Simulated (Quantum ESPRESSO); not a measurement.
**Collinear magnetic orders of BaMn2As2 with Quantum ESPRESSO**

Wanted: the moments of BaMn2As2 and the energy of each order that was tried.

Calculated with Quantum ESPRESSO 7.5; LDA; plane waves with GBRV 1.5 LDA potentials, no spin-orbit coupling.

**What experiment says.**

“Pressure Induced Metallization of BaMn2As2” (2011, arxiv:1110.4969) quotes from earlier work for BaMn2As2, tetragonal ThCr2Si2-type (bulk crystal): moment (local ordered moment per Mn) about 3.88 μB [literature value quoted in the introduction, from another sample].

Most raw output is cut from this account.

## Step 1: The structure

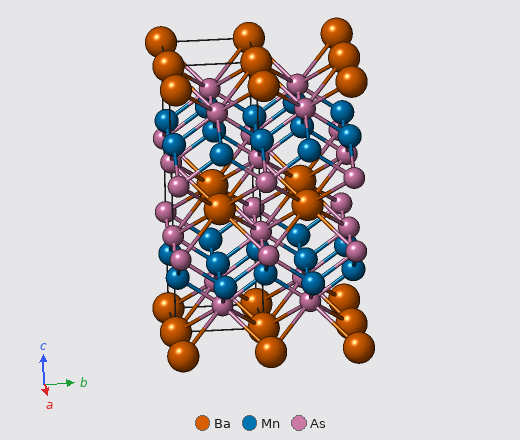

The starting structure, seen slightly off an axis (barium orange, manganese blue, arsenic pink). 2×2×1 cells are drawn. This picture shows the conventional cell, with its axes. Some periodic images of atoms are drawn too.

The cell comes from Materials Project 2023-11-01, a database of computed structures, and need not be the stable phase.

## Step 2: Start 1: ferro ++

The signs are those of the starting moments on the seeded atoms, the atoms that are given a moment.

The input, pw.in:

```
&CONTROL
  calculation = 'scf'
  prefix = 'pwscf'
  outdir = './tmp'
  pseudo_dir = './pseudo'
  disk_io = 'nowf'
/
&SYSTEM
  ibrav = 0
  nat = 5
  ntyp = 3
  ecutwfc = 40
  ecutrho = 280
  nbnd = 38
  occupations = 'smearing'
  smearing = 'fd'
  degauss = 0.00734986
  nspin = 2
  starting_magnetization(1) = 0
  starting_magnetization(2) = 0.2333
  starting_magnetization(3) = 0
/
&ELECTRONS
  conv_thr = 1d-08
  electron_maxstep = 150
  mixing_beta = 0.3
/
ATOMIC_SPECIES
Ba    137.3270 ba_lda_v1.uspp.F.UPF
Mn     54.9380 mn_lda_v1.5.uspp.F.UPF
As     74.9216 as_lda_v1.uspp.F.UPF
CELL_PARAMETERS angstrom
  -2.1318397545    2.1318397545    6.6904855244
   2.1318397545   -2.1318397545    6.6904855244
   2.1318397545    2.1318397545   -6.6904855244
ATOMIC_POSITIONS crystal
Ba      0.0000000000    0.0000000000    0.0000000000
Mn      0.7500000000    0.2500000000    0.5000000000
Mn      0.2500000000    0.7500000000    0.5000000000
As      0.6380767200    0.6380767200    0.0000000000
As      0.3619232800    0.3619232800    0.0000000000
K_POINTS automatic
8 8 8 0 0 0
```

Run with:

```
$ OMP_NUM_THREADS=1 mpirun -n 4 pw.x -nk 4 -in pw.in > pw.out
```

It took 2.3 min on 4 MPI ranks of Intel Xeon Platinum 8375C at 2.90GHz (Ice Lake), shared host; peak memory 0.87 GiB; 9 min of CPU time.

Spin moment in the atom's sphere by atom:

```
atom  spin moment in the atom's sphere (μB)
 Ba1                                   0.04
 Mn2                                   3.42
 Mn3                                   3.42
 As4                                  -0.06
 As5                                  -0.06
```

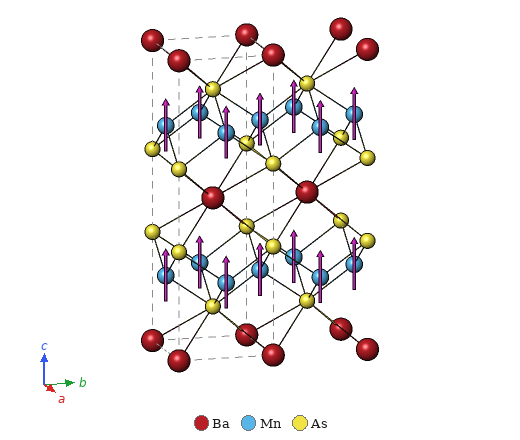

Spin moment in the atom's sphere as arrows, the longest 3.42 μB. Up and down stand for the sign. Arrows give size and sign along the axis of quantisation, drawn up and down the page. 1×2×1 conventional cells are drawn. Some periodic images of atoms are drawn too.

Numbers from this step:

| Property | Result |
| --- | --- |
| smearing term TS | 0.1740 eV |
| magnetization | 7.33 μB |
| absolute magnetization | 7.672 μB |
| final state | ferromagnetic |

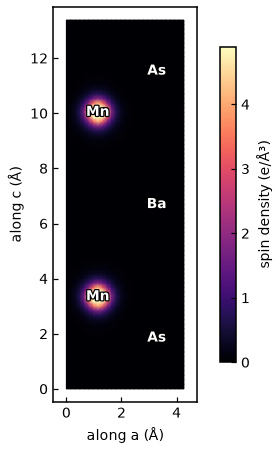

Spin density in the ac plane of the conventional cell at fractional y = 0.000, with atoms of Ba and Mn and As within 0.2 Å of it. The map starts off the cell's origin, so that atoms lie inside it.

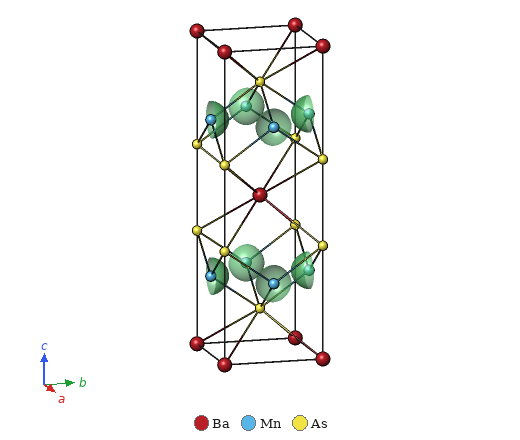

Surface of spin density = 0.41 e/Å³, which holds about 70 % of the integral of its size.

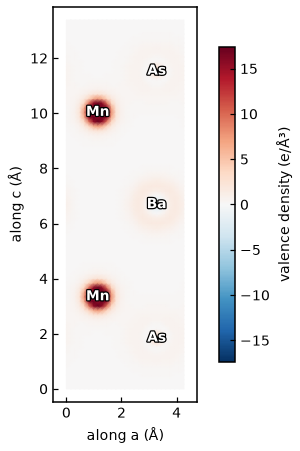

Valence density in the ac plane of the conventional cell at fractional y = 0.000, with atoms of Ba and Mn and As within 0.2 Å of it. It is the smooth field of the valence electrons, not physical close to the nuclei. The map starts off the cell's origin, so that atoms lie inside it.

## Step 3: Start 2: antiferro +−

Changes to pw.in since step 2:

```diff
@@ -10,6 +10,6 @@
   nat = 5
-  ntyp = 3
+  ntyp = 4
   ecutwfc = 40
   ecutrho = 280
-  nbnd = 38
+  nbnd = 34
   occupations = 'smearing'
@@ -20,3 +20,4 @@
   starting_magnetization(2) = 0.2333
-  starting_magnetization(3) = 0
+  starting_magnetization(3) = -0.2333
+  starting_magnetization(4) = 0
 /
@@ -29,3 +30,4 @@
 Ba    137.3270 ba_lda_v1.uspp.F.UPF
-Mn     54.9380 mn_lda_v1.5.uspp.F.UPF
+Mn1    54.9380 mn_lda_v1.5.uspp.F.UPF
+Mn2    54.9380 mn_lda_v1.5.uspp.F.UPF
 As     74.9216 as_lda_v1.uspp.F.UPF
@@ -37,4 +39,4 @@
 Ba      0.0000000000    0.0000000000    0.0000000000
-Mn      0.7500000000    0.2500000000    0.5000000000
-Mn      0.2500000000    0.7500000000    0.5000000000
+Mn1     0.7500000000    0.2500000000    0.5000000000
+Mn2     0.2500000000    0.7500000000    0.5000000000
 As      0.6380767200    0.6380767200    0.0000000000
```

The job ended after 2.8 min (4 MPI ranks; peak memory 0.87 GiB; 11 min of CPU time).

Spin moment in the atom's sphere by atom:

```
atom  spin moment in the atom's sphere (μB)
 Ba1                                   0.00
 Mn2                                   3.55
 Mn3                                  -3.55
 As4                                   0.00
 As5                                   0.00
```

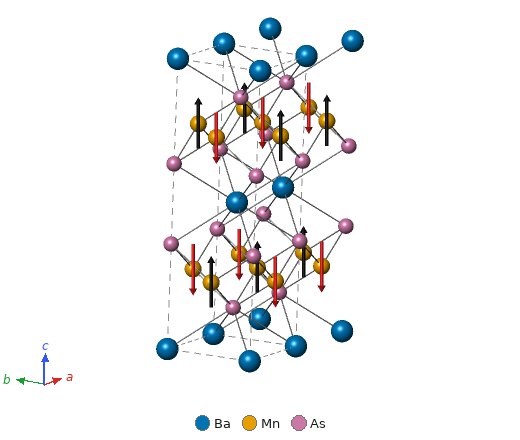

Spin moment in the atom's sphere as arrows, the longest 3.55 μB. Up and down stand for the sign. Arrows give size and sign along the axis of quantisation, drawn up and down the page. The two directions have two colours. 2×1×1 conventional cells are drawn. Some periodic images of atoms are drawn too.

Read from the output:

```yaml
smearing_term_ts: 0.02879 eV
magnetization: 0 μB
absolute_magnetization: 7.883 μB
final_state: antiferromagnetic
```

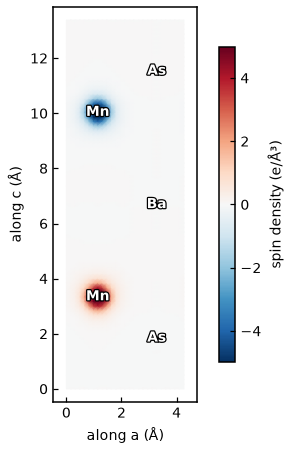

Spin density in the ac plane of the conventional cell at fractional y = 0.000, with atoms of Ba and Mn and As within 0.2 Å of it. The map starts off the cell's origin, so that atoms lie inside it.

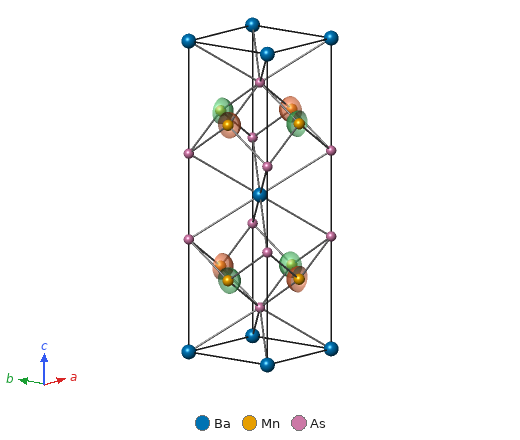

Surfaces of spin density = ±1.3 e/Å³, which hold about 50 % of the integral of its size. The two colours are the two signs.

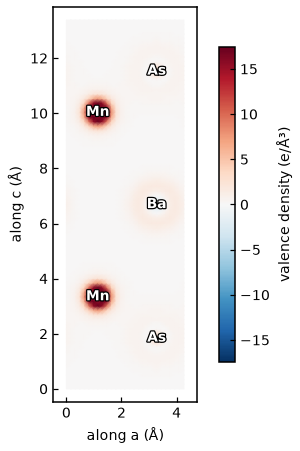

Valence density in the ac plane of the conventional cell at fractional y = 0.000, with atoms of Ba and Mn and As within 0.2 Å of it. It is the smooth field of the valence electrons, not physical close to the nuclei. The map starts off the cell's origin, so that atoms lie inside it.

## Step 4: Run 3 (antiferro q=(0,1/2,0) +−+−)

This order needs a doubled cell of 10 atoms. The wavevector q is in fractions of the reciprocal vectors of the crystal's primitive cell, as the cells of these inputs are built from it; moments change sign between cells as cos(2π q·R).

The input, pw.in:

```
&CONTROL
  calculation = 'scf'
  prefix = 'pwscf'
  outdir = './tmp'
  pseudo_dir = './pseudo'
  disk_io = 'nowf'
/
&SYSTEM
  ibrav = 0
  nat = 10
  ntyp = 4
  ecutwfc = 40
  ecutrho = 280
  nbnd = 64
  occupations = 'smearing'
  smearing = 'fd'
  degauss = 0.00734986
  nspin = 2
  starting_magnetization(1) = 0
  starting_magnetization(2) = 0.2333
  starting_magnetization(3) = -0.2333
  starting_magnetization(4) = 0
/
&ELECTRONS
  conv_thr = 2d-08
  electron_maxstep = 150
  mixing_beta = 0.3
/
ATOMIC_SPECIES
Ba    137.3270 ba_lda_v1.uspp.F.UPF
Mn1    54.9380 mn_lda_v1.5.uspp.F.UPF
Mn2    54.9380 mn_lda_v1.5.uspp.F.UPF
As     74.9216 as_lda_v1.uspp.F.UPF
CELL_PARAMETERS angstrom
  -2.1318397545    2.1318397545    6.6904855244
   4.2636795090   -4.2636795090   13.3809710488
   2.1318397545    2.1318397545   -6.6904855244
ATOMIC_POSITIONS crystal
Ba      0.0000000000    0.0000000000    0.0000000000
Ba      0.0000000000    0.5000000000    0.0000000000
Mn1     0.7500000000    0.1250000000    0.5000000000
Mn2     0.7500000000    0.6250000000    0.5000000000
Mn1     0.2500000000    0.3750000000    0.5000000000
Mn2     0.2500000000    0.8750000000    0.5000000000
As      0.6380767200    0.3190383600    0.0000000000
As      0.6380767200    0.8190383600    0.0000000000
As      0.3619232800    0.1809616400    0.0000000000
As      0.3619232800    0.6809616400    0.0000000000
K_POINTS automatic
8 4 8 0 0 0
```

Run time: 16 min. Hardware: 4 MPI ranks; peak memory 2.6 GiB.

Spin moment in the atom's sphere by atom:

```
atom  spin moment in the atom's sphere (μB)
 Ba1                                   0.00
 Ba2                                   0.00
 Mn3                                   3.50
 Mn4                                  -3.50
 Mn5                                   3.50
 Mn6                                  -3.50
 As7                                  -0.01
 As8                                   0.01
 As9                                  -0.01
As10                                   0.01
```

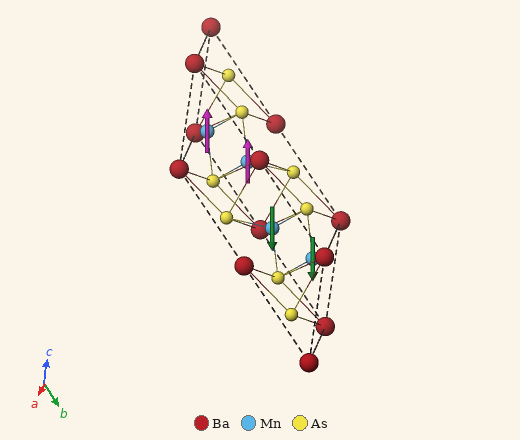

Spin moment in the atom's sphere as arrows, the longest 3.50 μB. Up and down stand for the sign. Arrows give size and sign along the axis of quantisation, drawn up and down the page. The two directions have two colours. Bonds to atoms that aren't drawn are left out. Some periodic images of atoms are drawn too.

Numbers from this step:

```yaml
smearing_term_ts: 0.2112 eV
magnetization: 0 μB
absolute_magnetization: 15.55 μB
final_state: antiferromagnetic
```

## Step 5: Start 4: no spin polarisation

The input, pw.in:

```
&CONTROL
  calculation = 'scf'
  prefix = 'pwscf'
  outdir = './tmp'
  pseudo_dir = './pseudo'
  disk_io = 'nowf'
/
&SYSTEM
  ibrav = 0
  nat = 5
  ntyp = 3
  ecutwfc = 40
  ecutrho = 280
  nbnd = 34
  occupations = 'smearing'
  smearing = 'fd'
  degauss = 0.00734986
/
&ELECTRONS
  conv_thr = 1d-08
  electron_maxstep = 150
  mixing_beta = 0.3
/
ATOMIC_SPECIES
Ba    137.3270 ba_lda_v1.uspp.F.UPF
Mn     54.9380 mn_lda_v1.5.uspp.F.UPF
As     74.9216 as_lda_v1.uspp.F.UPF
CELL_PARAMETERS angstrom
  -2.1318397545    2.1318397545    6.6904855244
   2.1318397545   -2.1318397545    6.6904855244
   2.1318397545    2.1318397545   -6.6904855244
ATOMIC_POSITIONS crystal
Ba      0.0000000000    0.0000000000    0.0000000000
Mn      0.7500000000    0.2500000000    0.5000000000
Mn      0.2500000000    0.7500000000    0.5000000000
As      0.6380767200    0.6380767200    0.0000000000
As      0.3619232800    0.3619232800    0.0000000000
K_POINTS automatic
8 8 8 0 0 0
```

Wall time 71 s (4 MPI ranks); peak memory 0.87 GiB; 4.7 min of CPU time.

This step gave:

```yaml
smearing_term_ts: 0.3190 eV
final_state: non-magnetic (no spin polarisation)
```

## Step 6: Energies of the orders

An order is kept where moments of 0.15 μB or more survive with the typed signs; meshes match where a doubled cell samples the same k points as the first cell.

Orders:

```
                     start        final state  typed order kept  energy over the lowest (meV a seeded atom)  largest site moment (μB)  net moment (μB a cell of the first run)  mesh matched  CPU time (s)
                  ferro ++      ferromagnetic               yes                                       326.3                     3.421                                     7.33           yes         542.3
              antiferro +-  antiferromagnetic               yes                                           0                     3.555                                        0           yes         668.2
antiferro q=(0,1/2,0) +-+-  antiferromagnetic               yes                                       152.2                     3.503                                        0           yes          3839
      no spin polarisation       non-magnetic                 -                                         912                         0                                        0           yes         283.2
```

## Step 7: A Heisenberg model

E = −Σ J e·e over ordered pairs of unit vectors, so each pair counts twice. As many shells are taken as there are differences of energy, so the couplings are solved for and no residual tests the model; further shells are folded in, and shells whose pairs keep their relative signs in all orders cancel and are not probed. Couplings from the energies:

```
 pair  distance (Å)  neighbours an atom  J (meV)
Mn-Mn         3.015                   4   -40.79
Mn-Mn         4.264                   4   -2.726
```

## Step 8: Outcome

```yaml
lowest_state_found: antiferromagnetic (from antiferro +-)
largest_site_moment: 3.55 μB
next_state_with_moments: antiferromagnetic, 152 meV a seeded atom higher
state_without_moments: 912 meV a seeded atom higher
j_of_the_weightiest_shell: -40.8 meV
```

**Reading.** The largest moment changes by 3.8 % between the kept orders, as for well localised moments. This is the lowest of 4 collinear or spinless starts, no proof of the ground state. A computed site moment is spin alone and hangs on the region that is counted: the program's spheres do not touch and miss the tail of the moment. Measured moments hold any orbital part as well, and belong to the order of the sample, which need not be the order of this run. Energies are free energies at an electronic temperature of 1160 K, which lowers moments and differences where the moments are itinerant.

Comparison with the measured values:

| quantity | measured | in the sphere |
| --- | --- | --- |
| moment (Mn) (μB) | 3.88 | 3.55 (-8.4 %) |

Measured values from arxiv:1110.4969 (2011).

Verdict: The moment is off by -8.4 %. No cell relaxation is part of this session.

[Logs and program files are shortened in this print: banners, set-up blocks, solver, clock and traceback lines can be left out without a mark of their own.]

[Logs are printed without paths, hosts, clocks, repeated set-up lines and the standing remarks that a program may print on its own settings, such as how far it seeks lower states.]

[Hosts, paths, dates, database ids (printed as entryN), source tags and the programs' standing remarks are cut or masked in the printed files.]

[Where a cell is said to come from a database of computed structures, the database is the Materials Project.]
